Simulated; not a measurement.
**ZrB2: random packings**

This session takes ZrB2 and sets out to throw the atoms together at random, relax, and see how far above the crystal the cells end.

Computed with an electronic-structure code (DFT PBE, scalar-relativistic, plane waves, PAW, unless a step's input says otherwise).

## Step 1: The starting structure

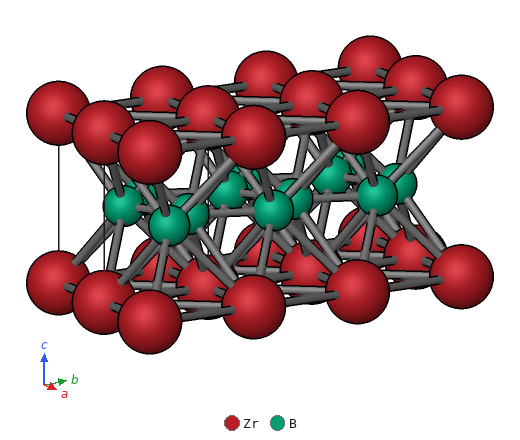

Start, viewed slightly off an axis; zirconium red, boron teal. 2×3×1 cells are drawn. Atoms on the faces are drawn again on the opposite ones.

As a file:

```
CELL_PARAMETERS angstrom
3.17133 0.00000 0.00000
-1.58567 2.74645 0.00000
0.00000 0.00000 3.54198
ATOMIC_POSITIONS crystal
Zr 0.00000 0.00000 0.00000
B 0.33333 0.66667 0.50000
B 0.66667 0.33333 0.50000
```

It is the result of an earlier relaxation at this level (volume 10.28 Å³/atom; gap on the mesh: none (metal)).

Its energy, with the smearing taken to zero, is -4498.7217 eV for the 3-atom cell on a 18×18×12 mesh; differences below count from it.

## Step 2: Cell: atoms packed at random at 1.16 times the crystal's volume

3 Zr, 6 B were thrown into a skewed cell at random, at 1.16 times a reference volume of the solid, and pushed apart as soft spheres.

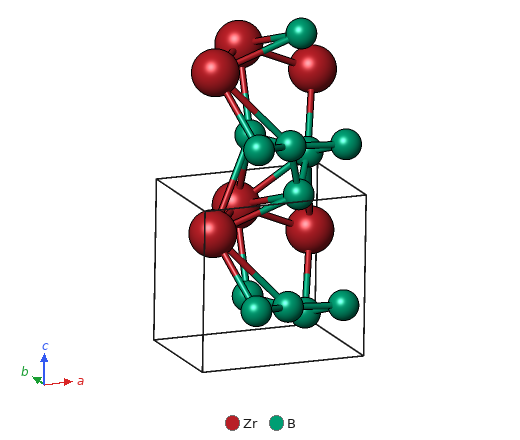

The starting cell, seen slightly off an axis (zirconium red, boron teal). 1×1×2 cells are drawn; atoms on the faces stand again on the opposite ones.

## Step 3: Relaxation without symmetry, coarse mesh

Cell and atoms move without symmetry, on a coarse mesh with loose thresholds.

Input file input.yaml:

```yaml
crystal:
  lattice:
    - [4.901781, 0.391166, 0.009069]
    - [0.391166, 4.819952, -0.13454]
    - [0.009069, -0.13454, 4.577504]
  atoms:
    - { symbol: Zr, position: [0.4386362059, 0.8044973392, 0.8318018154] }
    - { symbol: Zr, position: [0.924893755, 0.8876927687, 0.612142578] }
    - { symbol: Zr, position: [0.1597960879, 0.3575954158, 0.773768362] }
    - { symbol: B, position: [0.3380765218, 0.028818426, 0.339825503] }
    - { symbol: B, position: [0.6769474252, 0.314834303, 0.9734389736] }
    - { symbol: B, position: [0.591639178, 0.2178821855, 0.3024098676] }
    - { symbol: B, position: [0.8100622906, 0.583669317, 0.1704960329] }
    - { symbol: B, position: [0.9527459137, 0.2715931635, 0.2651019293] }
    - { symbol: B, position: [0.442841623, 0.5551132283, 0.3167920137] }
  symmetry: { detect: false }
basis:
  ecutwfc: 420
kpoints:
  mp_grid: { grid: [3, 3, 3], shift: [0.0, 0.0, 0.0] }
hamiltonian:
  xc: pbe
scf:
  occupations: { method: gaussian, width: 0.1 }
  lower_state_search: "off"
output:
  forces: true
  stress: true
  eigenvalues: true
relax:
  adjacent_minimum: "off"
  f_tol: 0.04
  max_steps: 70
  cell: { stress_tol: 0.3 }
```

Run with:

```
$ dft run input.yaml --threads 2 --pin off --max-ram 5120MiB --backend cpu --events-out ev --progress --plain --runs-dir out
```

What it wrote, shortened:

```text
Warning: RAYON_NUM_THREADS=2 ignored (pool sized by the plan → 2); use --threads N
[...]
Pseudopotentials: kind: paw
Pseudopotential: Zr, paw, valence charge 12, recommended cutoff 420 eV (normal), Zr.paw
Pseudopotential: B, paw, valence charge 3, recommended cutoff 420 eV (normal), B.paw
Functional definition: PBE
[...]
Crystal: 9 atoms, lattice volume = 107.359 Å³
Basis set: ecut = 420 eV, 2107 PW (Γ), exchange–correlation on 72×72×64 points (8 copies of the dense FFT grid, shifted against one another)
Bands: 36, of which v1, the nominal top of the filled ones, is band 27 counted from 1 (26 counted from 0)
Symmetry: 1 space group operations
k-points: 14 of 27 (time reversal used)
[...]
relax step   1: F+E_penalty+E_count = -13482.66507146 eV  Δ(F+E_penalty+E_count) = +0.000e0 eV  max|allowed force component| = 2.396e0 eV/Å  Δτ_max = 0.0000 Å  P = +3.260 GPa  Ω = 107.359 Å³  (6 SCF iters, dr2 threshold 1.00e-7 eV, accepted)
[...]
relax step   7: F+E_penalty+E_count = -13488.70527572 eV  Δ(F+E_penalty+E_count) = -6.846e-1 eV  max|allowed force component| = 7.969e-1 eV/Å  Δτ_max = 0.1786 Å  P = +0.500 GPa  Ω = 105.561 Å³  energy of the carried Pulay correction = +1.767e-3 eV  (7 SCF iters, dr2 threshold 9.00e-7 eV, accepted)
relax step   8: F+E_penalty+E_count = -13489.11337721 eV  Δ(F+E_penalty+E_count) = -4.081e-1 eV  max|allowed force component| = 6.109e-1 eV/Å  Δτ_max = 0.2000 Å  P = +0.662 GPa  Ω = 103.903 Å³  energy of the carried Pulay correction = +3.423e-3 eV  (6 SCF iters, dr2 threshold 9.00e-7 eV, accepted)
```

## Step 4: The log goes on: atoms packed at random at 1.16 times the crystal's volume

The log, continued:

```text
relax step   9: F+E_penalty+E_count = -13489.24005542 eV  Δ(F+E_penalty+E_count) = -1.267e-1 eV  max|allowed force component| = 7.583e-1 eV/Å  Δτ_max = 0.1946 Å  P = -1.906 GPa  Ω = 104.190 Å³  energy of the carried Pulay correction = +3.135e-3 eV  (7 SCF iters, dr2 threshold 9.00e-7 eV, accepted)
relax step  10: F+E_penalty+E_count = -13489.31232547 eV  Δ(F+E_penalty+E_count) = -7.227e-2 eV  max|allowed force component| = 3.947e-1 eV/Å  Δτ_max = 0.0663 Å  P = +0.098 GPa  Ω = 103.330 Å³  energy of the carried Pulay correction = +4.001e-3 eV  (6 SCF iters, dr2 threshold 9.00e-7 eV, accepted)
relax step  11: F+E_penalty+E_count = -13489.34442041 eV  Δ(F+E_penalty+E_count) = -3.209e-2 eV  max|allowed force component| = 3.450e-1 eV/Å  Δτ_max = 0.1044 Å  P = +0.459 GPa  Ω = 103.645 Å³  energy of the carried Pulay correction = +3.683e-3 eV  (6 SCF iters, dr2 threshold 9.00e-7 eV, accepted)
relax step  12: F+E_penalty+E_count = -13489.35404903 eV  Δ(F+E_penalty+E_count) = -9.629e-3 eV  max|allowed force component| = 2.751e-1 eV/Å  Δτ_max = 0.0652 Å  P = +0.249 GPa  Ω = 103.957 Å³  energy of the carried Pulay correction = +3.368e-3 eV  (6 SCF iters, dr2 threshold 9.00e-7 eV, accepted)
relax step  13: F+E_penalty+E_count = -13489.36752586 eV  Δ(F+E_penalty+E_count) = -1.348e-2 eV  max|allowed force component| = 5.726e-2 eV/Å  Δτ_max = 0.0800 Å  P = +0.246 GPa  Ω = 104.383 Å³  energy of the carried Pulay correction = +2.940e-3 eV  (6 SCF iters, dr2 threshold 9.00e-7 eV, accepted)
relax step  14: F+E_penalty+E_count = -13489.36852792 eV  Δ(F+E_penalty+E_count) = -1.002e-3 eV  max|allowed force component| = 2.428e-2 eV/Å  Δτ_max = 0.0142 Å  P = +0.027 GPa  Ω = 104.426 Å³  energy of the carried Pulay correction = +2.898e-3 eV  (5 SCF iters, dr2 threshold 8.68e-7 eV, accepted)
relax step  15: F+E_penalty+E_count = -13489.52769004 eV  Δ(F+E_penalty+E_count) = -1.592e-1 eV  max|allowed force component| = 7.668e-2 eV/Å  Δτ_max = 0.0000 Å  P = +1.173 GPa  Ω = 104.426 Å³  stress off target by 3.51e0 GPa  SCF on the basis re-selected at this cell (its energy is not comparable with the rows above)  (6 SCF iters)
relax step  16: F+E_penalty+E_count = -13489.54909689 eV  Δ(F+E_penalty+E_count) = -2.141e-2 eV  max|allowed force component| = 8.512e-2 eV/Å  Δτ_max = 0.0419 Å  P = +0.428 GPa  Ω = 105.000 Å³  energy of the carried Pulay correction = -6.679e-4 eV  (6 SCF iters, dr2 threshold 9.00e-7 eV, accepted)
relax step  17: F+E_penalty+E_count = -13489.54972170 eV  Δ(F+E_penalty+E_count) = -6.248e-4 eV  max|allowed force component| = 1.059e-1 eV/Å  Δτ_max = 0.0634 Å  P = +0.434 GPa  Ω = 105.163 Å³  energy of the carried Pulay correction = -8.659e-4 eV  (6 SCF iters, dr2 threshold 9.00e-7 eV, accepted)
relax step  18: F+E_penalty+E_count = -13489.55179538 eV  Δ(F+E_penalty+E_count) = -2.074e-3 eV  max|allowed force component| = 8.137e-2 eV/Å  Δτ_max = 0.0280 Å  P = -0.287 GPa  Ω = 105.455 Å³  energy of the carried Pulay correction = -1.164e-3 eV  (5 SCF iters, dr2 threshold 9.00e-7 eV, accepted)
relax step  19: F+E_penalty+E_count = -13489.55321134 eV  Δ(F+E_penalty+E_count) = -1.416e-3 eV  max|allowed force component| = 3.161e-2 eV/Å  Δτ_max = 0.0136 Å  P = +0.023 GPa  Ω = 105.221 Å³  energy of the carried Pulay correction = -9.256e-4 eV  (5 SCF iters, dr2 threshold 9.00e-7 eV, accepted)
relax step  20: F+E_penalty+E_count = -13489.55336729 eV  Δ(F+E_penalty+E_count) = -1.559e-4 eV  max|allowed force component| = 3.820e-2 eV/Å  Δτ_max = 0.0050 Å  P = -0.057 GPa  Ω = 105.280 Å³  energy of the carried Pulay correction = -9.884e-4 eV  (5 SCF iters, dr2 threshold 2.66e-7 eV, accepted)
iter 1 solved again at ethr=2.75e-8 eV; its pass at ethr=3.10e-3 eV (dr2=1.49e-5 eV) is discarded
SCF iter   1: F=—  HF=-13489.554928 eV  |F-HF|=—  |Δ(HF+E_count)|=         —  Δρ=7.30e-5  dr2=5.85e-7  ethr=2.75e-8  ⟨swp⟩=3.0  Hψ=3538  notcnv=0
SCF iter   2: F=—  HF=-13489.554927 eV  |F-HF|=—  |Δ(HF+E_count)|=   1.65e-6  Δρ=3.91e-5  dr2=1.64e-7  ethr=1.08e-9  ⟨swp⟩=2.0  Hψ=713  notcnv=0
SCF iter   3: F=—  HF=-13489.554928 eV  |F-HF|=—  |Δ(HF+E_count)|=   1.22e-6  Δρ=2.34e-6  dr2=5.97e-9  ethr=3.04e-10  ⟨swp⟩=2.0  Hψ=713  notcnv=0
SCF iter   4: F=-13489.554928 eV  HF=-13489.554928 eV  |F-HF|=4.73e-11  |Δ(HF+E_count)|=   1.14e-9  Δρ=6.23e-7  dr2=2.76e-10  ethr=6.00e-12  ⟨swp⟩=6.0  Hψ=1799  notcnv=0
SCF 21 converged in 4 iterations: F = -13489.554928 eV  dr2 = 2.76e-10
relax step  21: F+E_penalty+E_count = -13489.55492786 eV  Δ(F+E_penalty+E_count) = -1.561e-3 eV  max|allowed force component| = 3.824e-2 eV/Å  Δτ_max = 0.0000 Å  P = -0.041 GPa  Ω = 105.280 Å³  stress off target by 1.26e-1 GPa  SCF on the basis re-selected at this cell (its energy is not comparable with the rows above)  (4 SCF iters)
basis re-selected at this cell: Δ(F+E_penalty+E_count) = -1.561e-3 eV, ΔP = +0.016 GPa vs the last step (what re-selecting the basis moved, of the pressure what is left beyond the Pulay correction that the steps carried, after the strain that the cell walked since its last selection, with what the two solves' SCF thresholds leave and, on support functions, any second-order correction that the steps lacked; it is no measure of the basis error at this ecutwfc). This SCF's stress stands 1.26e-1 GPa from its target on what of the cell is left free (relax.cell.stress_tol is 3.00e-1 GPa) and its largest allowed force component is 3.82e-2 eV/Å (relax.f_tol is 4.00e-2 eV/Å): within both
SCF converged after 4 iterations
Free energy (F): -13489.554928 eV
Harris-Foulkes:  -13489.554928 eV  (|F-HF|=4.73e-11)
Internal energy: -13489.550907 eV  (E = F + TS)
E sigma→0 (E₀):  -13489.552918 eV
Entropy (-TS):   -0.004021 eV (-0.447 meV/atom)
Fermi energy:    13.215673 eV
--- Per-component energies (eV) ---
  E_band       = -194.463111
  E_kinetic    = 1294.124714
  E_local      = -1985.886663  (includes V_loc(G=0)·N_el)
  E_nonlocal   = 307.092008
  E_hartree    = 626.106373
  E_xc         = -680.709802
  E_vxc        = -805.701009  (∫ρ·V_xc dr)
  E_paw        = -9333.029174  (= ΣΔE_a)
  E_vpaw       = -256.305112  (= ΣTr[D̂ρ^β])
  E_aug_tail   = 0.000058  (compensation charges beyond the density's cutoff)
  E_ewald      = -3717.248421
  E_smearing   = -0.004021  (= −TS)
  E_closure    = 0.000000  (closes the sum)
  Σ components = -13489.554928   (vs F -13489.554928, Δ=0.00e0)
--- Forces (eV/Å), atoms counted from 1 ---
  atom   1  Zr    -0.01355489     0.01374234    -0.01032985
  atom   2  Zr     0.01149962    -0.00776822     0.03823672
  atom   3  Zr     0.00332609    -0.00321673     0.00792157
  atom   4  B     -0.00371984     0.00120927    -0.01270058
  atom   5  B      0.00127043    -0.00498935    -0.01240389
  atom   6  B      0.00209188     0.00082273    -0.00368505
  atom   7  B      0.00596992    -0.00216209    -0.00456613
  atom   8  B     -0.00299149     0.00450005     0.00134353
  atom   9  B     -0.00389246    -0.00213405    -0.00381726
  max |Σ_I F_I| component: 3.96e-6 eV/Å
--- Stress (GPa, compression-positive) ---
       -0.122556      -0.005057      -0.015773
       -0.005057       0.042038       0.031211
       -0.015773       0.031211      -0.043651
  P = ⅓ Tr σ = -0.0414 GPa (-0.414 kbar)
--- Band table (eV; the first three rows and the last of 14) ---
  k-point 0: bands = ["-35.3858", "-35.3334", "-34.8244", "-13.6534", "-13.6081", "-13.5011", "-13.4966", "-13.4475", "-13.3317", "-13.0424", "-12.9439", "-12.7391", "0.1004", "4.0390", "4.9286", "5.8155", "7.2809", "8.4208", "8.8054", "9.2987", "10.2704", "10.3154", "10.4384", "10.9812", "12.3928", "13.3862", "13.7931", "13.8180", "14.0387", "14.1419", "14.2466", "14.5298", "15.3493", "16.6144", "16.8782", "17.6408"]
  k-point 1: bands = ["-35.3747", "-35.3319", "-34.8234", "-13.6179", "-13.5569", "-13.5423", "-13.5060", "-13.4873", "-13.3879", "-13.0808", "-13.0088", "-12.8263", "0.5995", "3.9521", "5.2313", "5.7344", "6.9621", "8.3214", "8.3877", "9.2689", "10.0841", "10.1788", "10.6042", "11.7259", "11.8569", "11.9018", "12.4972", "13.8580", "14.6851", "14.9877", "15.7616", "15.9392", "16.5112", "17.2789", "17.3248", "17.4959"]
  k-point 2: bands = ["-35.3831", "-35.3358", "-34.8247", "-13.6793", "-13.5496", "-13.5119", "-13.4679", "-13.4332", "-13.3634", "-13.0772", "-12.9446", "-12.7411", "0.2789", "3.3248", "5.2978", "5.9414", "7.6821", "8.0393", "8.7896", "9.5059", "10.0575", "10.5290", "10.5921", "11.1406", "12.0778", "12.1094", "12.7807", "13.1192", "14.5902", "14.7208", "15.2568", "15.9079", "16.3195", "16.8699", "16.9887", "17.4698"]
  k-point 13: bands = ["-35.3713", "-35.3323", "-34.8264", "-13.6626", "-13.6098", "-13.6001", "-13.5181", "-13.4462", "-13.3505", "-13.0516", "-12.9815", "-12.7939", "0.7865", "3.7124", "4.5380", "6.2376", "7.5475", "8.4084", "8.8624", "9.0823", "9.4767", "10.2687", "10.7440", "11.4977", "11.6740", "12.5096", "12.7580", "13.6772", "14.4745", "15.0320", "15.4392", "15.8705", "16.4077", "16.8264", "16.9201", "17.3790"]
--- Relaxed structure (19 steps of the walk, 19 accepted, 2 SCFs on fresh bases) ---
  F+E_penalty+E_count = -13489.55492786 eV   max|allowed force component| = 3.824e-2 eV/Å   (the final SCF, on the basis selected at the relaxed cell)
  cell:  # Å, volume = 105.2798 Å³
    - [4.744023071647004, 1.1516580208827447, 0.06553269526290875]
    - [1.016037239546397, 6.190712395220194, -0.45959861028265153]
    - [0.07190055851472718, -0.5077965603903214, 3.776337802261624]
  atoms:
    - { symbol: Zr, position: [0.4813380638429549, 0.7810158148787594, 0.9021912564946629] }
    - { symbol: Zr, position: [0.9191713482871492, 0.9050648826408684, 0.5088791719273591] }
    - { symbol: Zr, position: [0.17513991090589914, 0.3934401059433913, 0.8452996879083865] }
    - { symbol: B, position: [0.31365296569245654, 0.11623395655022467, 0.3264322058244075] }
    - { symbol: B, position: [0.6850656653774103, 0.37391939694551335, 0.9974319013777971] }
    - { symbol: B, position: [0.6041762440144138, 0.16717235089306193, 0.1621702410781441] }
    - { symbol: B, position: [0.7724830436725697, 0.5598836860447255, 0.3415900731446647] }
    - { symbol: B, position: [0.9729055093624183, 0.16574307864545923, 0.16004153682545047] }
    - { symbol: B, position: [0.41170624994472943, 0.5592228744579976, 0.34174100091912685] }
```

It took 74 s on 2 threads of Arm Neoverse V1, shared host; peak memory 0.37 GiB.

Relaxation path:

| step | energy from step 1 (eV/cell) | largest force component (eV/Å) | pressure (GPa) | volume (Å³) |
| --- | --- | --- | --- | --- |
| 1 | 0.0000 | 2.3959 | 3.26 | 107.36 |
| 2 | -1.8358 | 1.9488 | 0.40 | 107.49 |
| 3 | -3.1255 | 0.9689 | 2.96 | 105.52 |
| 4 | -3.8665 | 1.3195 | 2.29 | 105.77 |
| 5 | -4.6464 | 1.0416 | 1.30 | 106.47 |
| 6 | -5.3556 | 1.0840 | 0.21 | 106.78 |
| 7 | -6.0402 | 0.7969 | 0.50 | 105.56 |
| 8 | -6.4483 | 0.6109 | 0.66 | 103.90 |
| 9 | -6.5750 | 0.7583 | -1.91 | 104.19 |
| 10 | -6.6473 | 0.3947 | 0.10 | 103.33 |
| 11 | -6.6793 | 0.3450 | 0.46 | 103.65 |
| 12 | -6.6890 | 0.2751 | 0.25 | 103.96 |
| 13 | -6.7025 | 0.0573 | 0.25 | 104.38 |
| 14 | -6.7035 | 0.0243 | 0.03 | 104.43 |
| 15 | -6.8626 | 0.0767 | 1.17 | 104.43 |
| 16 | -6.8840 | 0.0851 | 0.43 | 105.00 |
| 17 | -6.8847 | 0.1059 | 0.43 | 105.16 |
| 18 | -6.8867 | 0.0814 | -0.29 | 105.45 |
| 19 | -6.8881 | 0.0316 | 0.02 | 105.22 |
| 20 | -6.8883 | 0.0382 | -0.06 | 105.28 |
| 21 | -6.8899 | 0.0382 | -0.04 | 105.28 |

Step 1 is the start. Steps 15, 21 repeat the geometry before on a plane-wave basis chosen anew for that cell, so the energy can jump there without any move; the table keeps such jumps.

| input's cell | before | after | change |
| --- | --- | --- | --- |
| a (Å) | 4.917 | 4.882 | -0.7 % |
| b (Å) | 4.838 | 6.290 | +30.0 % |
| c (Å) | 4.579 | 3.811 | -16.8 % |
| α (°) | 93.26 | 101.57 | +8.30° |
| β (°) | 89.92 | 89.99 | +0.07° |
| γ (°) | 80.80 | 67.16 | -13.64° |
| volume (Å³/atom) | 11.93 | 11.70 | -1.9 % |

Largest move: B7, 0.74 Å, apart from the change of the cell.

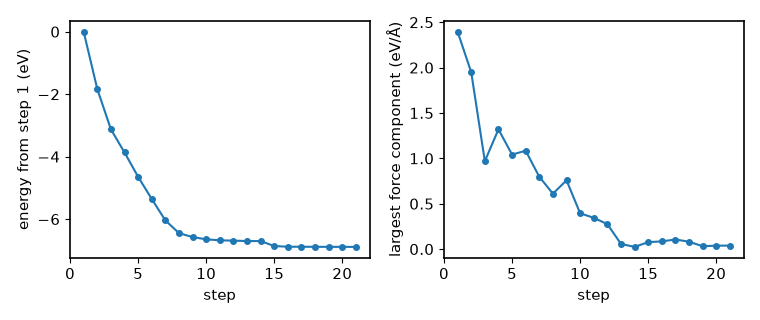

How energy and force went from step to step.

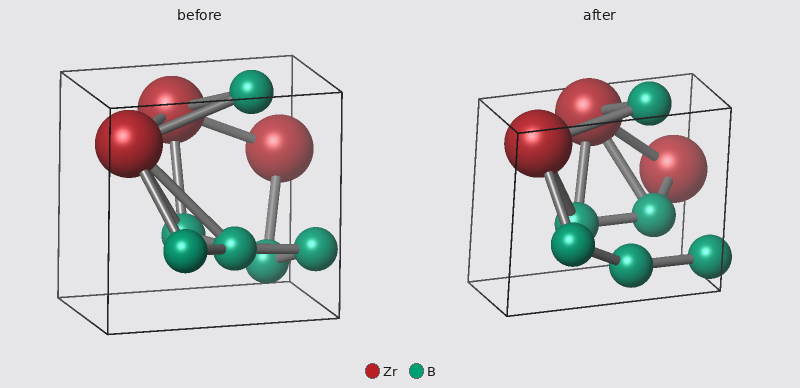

Before and after, at one scale, seen slightly off an axis. One cell is drawn; atoms on the faces stand again on the opposite ones.

[end of part 1 of 3]
